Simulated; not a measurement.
Run report: H$_{4}$Se, single-point calculation

H$_{4}$Se, SMILES [H][H].[SeH2], computed with RKS PBE0-D4/def2-TZVPPD.

The geometry is a complex of two molecules. The geometry comes from this level: PBE0-D4/def2-TZVP.

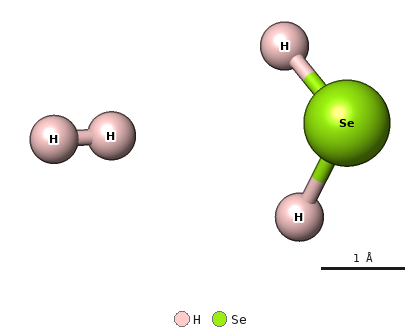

**Figure 1.** The structure (ball-and-stick view, seen at a tilt). Bond lengths as drawn: H–H 0.75 Å and H–Se 1.47 Å.

Summary

```csv
quantity,value
outcome,converged
total energy,−65406.2026 eV
mean-field energy,−65406.1752 eV
dispersion energy,−0.0274 eV
SCF solution under orbital rotations,stable
HOMO,−7.19 eV
LUMO,−0.18 eV
hardware,"2 threads of Arm Neoverse V1, 23 GiB of memory available, shared host"
wall time,1.1 s (CPU time 2.2 s)
peak memory,0.17 GiB
```

Input
```yaml
crystal:
  periodic: [false, false, false]
  atoms:
    - {symbol: H, position_ang: [-0.149363, 0.155553, -1.777686]}
    - {symbol: H, position_ang: [-0.124090, -0.056059, -2.494342]}
    - {symbol: Se, position_ang: [-0.107140, 0.619783, 1.477049]}
    - {symbol: H, position_ang: [-0.809313, -0.667940, 1.456097]}
    - {symbol: H, position_ang: [1.189906, -0.051238, 1.338782]}
basis:
  gaussian: {orbitals: "def2-TZVPPD.json"}
hamiltonian: {xc: pbe0, dispersion: d4}
output: {orbitals: {seedname: orbitals}}
```

Launch command:
```bash
dft run in.yaml --threads 2 --pin off --events-out ev --progress --plain --max-ram 5222MiB
```

What the program printed
```
Functional definition: PBE0
  name "PBE0"
  cite "Adamo & Barone, J. Chem. Phys. 110, 6158 (1999) doi:10.1063/1.478522"
  cite "Perdew, Burke & Ernzerhof, Phys. Rev. Lett. 77, 3865 (1996) doi:10.1103/PhysRevLett.77.3865"
  parent pbe
  parameter a = 0.25
  parameter kappa = 0.804
  parameter beta = 0.06672455060314922
  exchange = (1 - a)*pbe_x(kappa = kappa, mu = beta*pi^2/3) + a*exact_x
  correlation = pbe_c(beta = beta)
689 factors; their error is unknown
mean field evaluation 1: about -65405.6280 eV, gradient 9.9e0 eV
mean field evaluation 2: about -65405.8351 eV, gradient 4.1e0 eV
mean field evaluation 4: about -65405.8881 eV, gradient 2.1e-1 eV
mean field evaluation 8: about -65406.1751 eV, gradient 3.4e-1 eV
mean field -65406.17516044 eV, -2403.6326032483 hartree, gradient 4.3e-5 eV, S^2 0.000000; 0 other end points of the search recorded, 0 dependent functions left out
reference -65406.17519651 eV, -2403.6326045739 hartree; 19, 19 occupied and 106, 106 virtual orbitals, 689 factors
Total energy: -65406.20255425 eV, -2403.6336099524 hartree
```

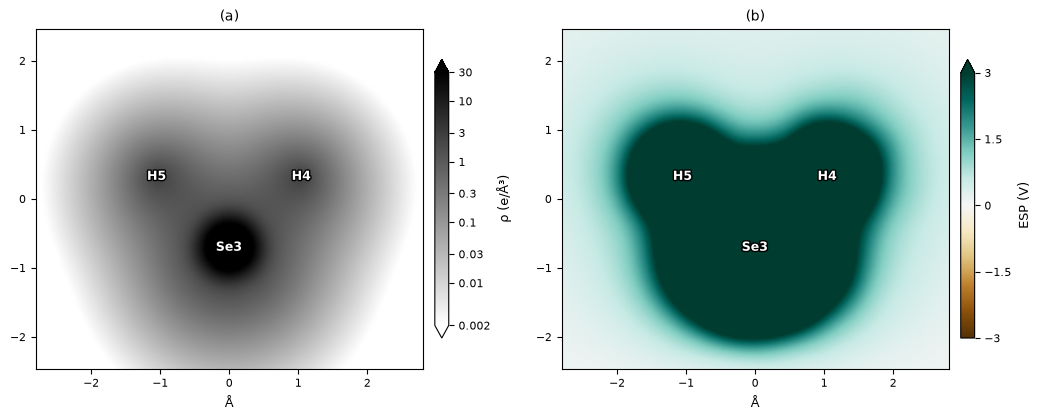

**Figure 2.** (a) total electron density; (b) molecular electrostatic potential on the plane of atoms H4, Se3 and H5. Atoms in the plane: Se and H. The potential has no marked negative region in this plane.

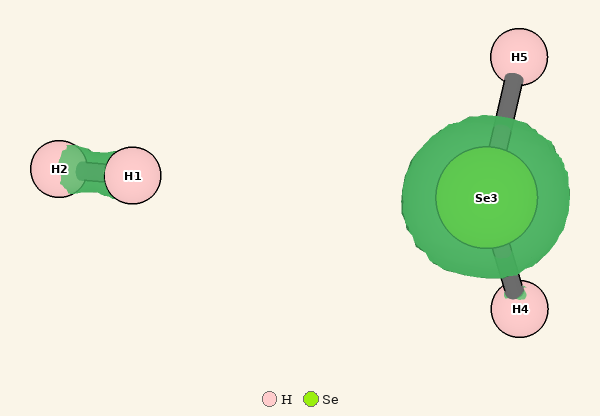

**Figure 3.** Isosurface of the total electron density at 1.5 e/Å³ (green), seen at a tilt. At this value the surface falls into four separate pieces. It is pinched off along the Se···H (3.29 Å) and Se–H (1.47 Å) contacts. On the grid the lowest density along these lines, outside the cores, is 0.03 e/Å³ (Se···H, 3.29 Å), 1.8 e/Å³ (H–H, 0.75 Å) and 1.2 e/Å³ (Se–H, 1.47 Å).

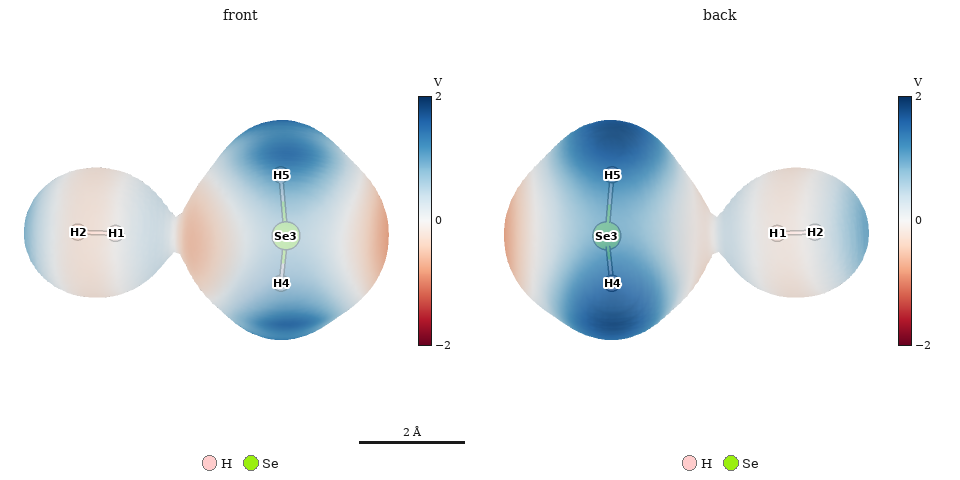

**Figure 4.** The molecular electrostatic potential painted on the density surface at 0.004 e/bohr³, seen face on and from behind; the colour scale runs from red (negative) to blue (positive).

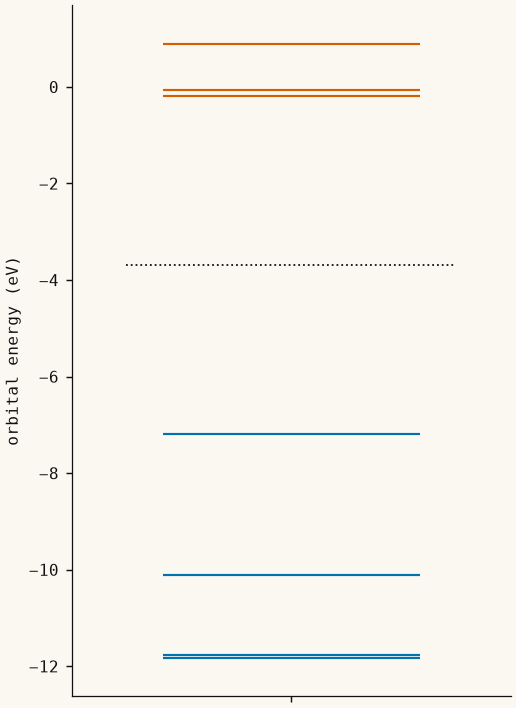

**Figure 5.** Orbital energies near the frontier; the dotted line parts filled from empty levels, and levels within 0.02 eV of each other stand side by side. Highest filled −7.19 eV, lowest empty −0.18 eV, 7.01 eV apart.
